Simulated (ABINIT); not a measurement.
A series of runs on Mg2Si (Fm-3m).

```xyz
3
Lattice="0.0000 3.1750 3.1750 3.1750 0.0000 3.1750 3.1750 3.1750 0.0000" Properties=species:S:1:pos:R:3 pbc="T T T"
Mg    1.5875    1.5875    1.5875
Mg    4.7625    4.7625    4.7625
Si    0.0000    0.0000    0.0000
```

The cell and positions come from the Crystallography Open Database and are kept as given unless a step says otherwise.

One G0W0 run on LDA (4×4×4 mesh, 232 bands, screening to 179.6 eV, Godby-Needs plasmon pole) corrected all points of the mesh. The rows give the lowest empty level at some of them and its correction, each set counted from its own valence top. Program: ABINIT 10.8.3.

| k point | LDA level (eV) | correction (eV) |
| --- | --- | --- |
| (0.500, 0.500, 0.000) | 0.1581 | 0.548 |
| (0.250, 0.250, 0.000) | 1.116 | 0.800 |
| (0.250, 0.000, 0.000) | 1.532 | 0.718 |
| (-0.250, 0.250, 0.000) | 1.726 | 0.705 |
| (-0.250, 0.500, 0.250) | 2.646 | 0.441 |

**Question.** Fit the values against the LDA level by a straight line and predict the withheld point, (0.500, 0.250, 0.000) (LDA level = 0.9247). How good is the prediction?

Least squares: the means are x = 1.436 and y = 0.642 eV; Σ(x − x̄)(y − ȳ) = -0.1477 and Σ(x − x̄)² = 3.292, so the slope is -0.04486.

correction: 0.707 −0.0449 x eV, with an r.m.s. residual of 0.124 eV. It predicts 0.665 eV; the run gave 0.671 eV, a miss of +0.006 eV, 2 % of the range of the series. The miss is well under the scatter of the fit, which is partly luck.

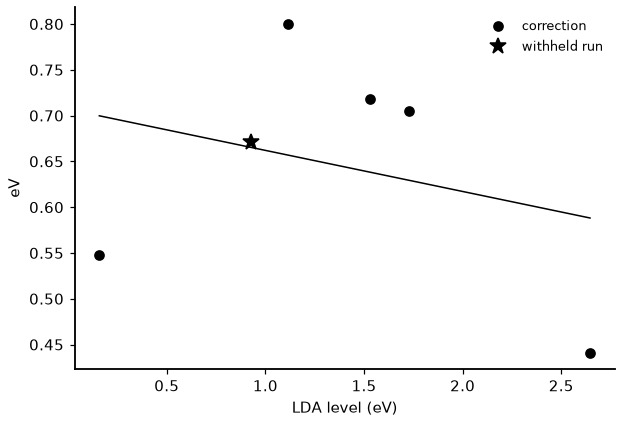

The fit and the withheld run.

A rigid shift has slope zero. Here the lowest empty band is squeezed by 4.5 %, and over these points the correction spans 0.36 eV. The scatter about the line shows that the correction follows the character of each state, not its energy alone.

Limits: not at the basis limit; mesh may overstate the screening; coarse k mesh.

Measured cost of this study's runs, whether or not they are used above (ABINIT, LDA, Mg2Si, 3 atoms, cutoff 38 Ha), all on 4 MPI ranks of Arm Neoverse V1, shared host:

| run | k-mesh | bands | screening cutoff | frequencies | wall time |
| --- | --- | --- | --- | --- | --- |
| SCF | 6×6×6 | – | – | – | 11 s |
| states at fixed density | 4×4×4 | 240 | – | – | 2.4 min |
| screening | 4×4×4 | 232 | 6.6 Ha | plasmon pole | 2.1 min |
| G0W0 self-energy | 4×4×4 | 232 | 6.6 Ha | plasmon pole | 6.9 min |

Each time is that of one step. Some steps read the files of earlier runs, which need not all be listed here.

[Paths, hosts, dates, memory and timing lines, banners, echoed tables and standing remarks are left out of the program output.]

[Logs are printed without paths, hosts, clocks, repeated set-up lines and the standing remarks that a program may print on its own settings, such as how far it seeks lower states.]

[Runs of the session that timed out or met a known fault of the program may be left out.]

[Hosts, paths, dates, database ids (printed as entryN), source tags and the programs' standing remarks are cut or masked in the printed files.]

[G0W0 gaps are taken among the corrected bands and points alone; a level outside them can change the order at an edge.]

[Where the unnamed code stands beside ABINIT at settings called matched, ABINIT's density can come from a denser mesh and the files from another edition; pairs whose starting gaps differed by over 0.03 eV were left out, so agreement reads better than it is.]
